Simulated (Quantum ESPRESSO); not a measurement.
# Structure of K₂S

K₂S (space group Fm3̄m, No. 225); a = 7.199 Å. This is the relaxed structure, by PBEsol with D3(BJ) dispersion in Quantum ESPRESSO.

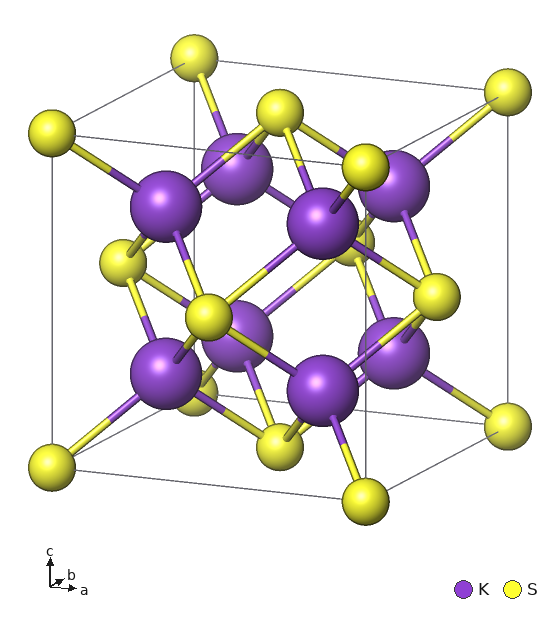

The frame is the conventional cell.

Around each K lie four S, at the corners of a regular tetrahedron, 3.12 Å away. The KS₄ tetrahedra share edges and corners with one another. Each S is bound to eight K. Taken together, the bonds run through the whole crystal in three dimensions.

With 4 formula units in a cell of 373.1 Å³ the density is 1.96 g/cm³.

The run (Quantum ESPRESSO's pw.x, cell relaxation, PBEsol+D3(BJ), K2S, 3 atoms, k-mesh 6×6×6, cutoff 612.3 eV) took 94 s on 4 MPI ranks of Intel Xeon at 2.30GHz, shared host.

[This study's Quantum ESPRESSO runs used version 7.5.]
